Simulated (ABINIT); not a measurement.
# Hexagonal BN: zone-centre modes as displacements

BN (space group P6₃/mmc, No. 194). Drawn are three of the zone-centre modes. The arrows give direction and relative size of each atom's displacement. Modes computed with LDA in ABINIT (a plane-wave cutoff of 980 eV and 9 × 9 × 4 k-points), at the computed lattice constants.

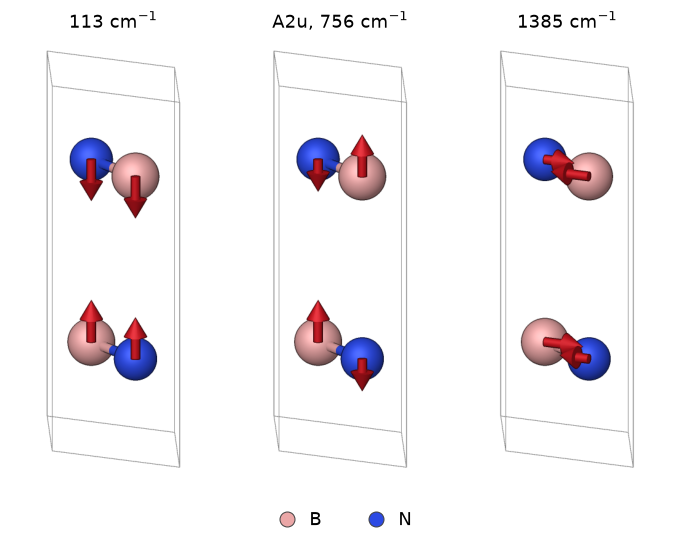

- The mode at 113 cm⁻¹: N has 56 % of the kinetic energy.
- The A2u mode at 756 cm⁻¹: B has 56 % of the kinetic energy.
- The mode at 1385 cm⁻¹ is twofold, so the motion can also point elsewhere; in it B has 56 % of the kinetic energy.

Wall times in the study that this comes from, which may hold more runs than are used here (ABINIT, LDA, BN, 4 atoms, k-mesh 9×9×4, cutoff 36 Ha), on shared hosts:

| run | hardware | wall time |
| --- | --- | --- |
| single point | 8 MPI ranks of Intel Xeon 6975P-C (Granite Rapids) | 4.3 s |
| zone-centre linear response | 8 MPI ranks of Intel Xeon 6975P-C (Granite Rapids) | 63 s |
| zone-centre analysis | 1 thread of Intel Xeon 6975P-C (Granite Rapids) | 0.67 s |

Each time is that of one step. Some steps read the files of earlier runs, which need not all be listed here.
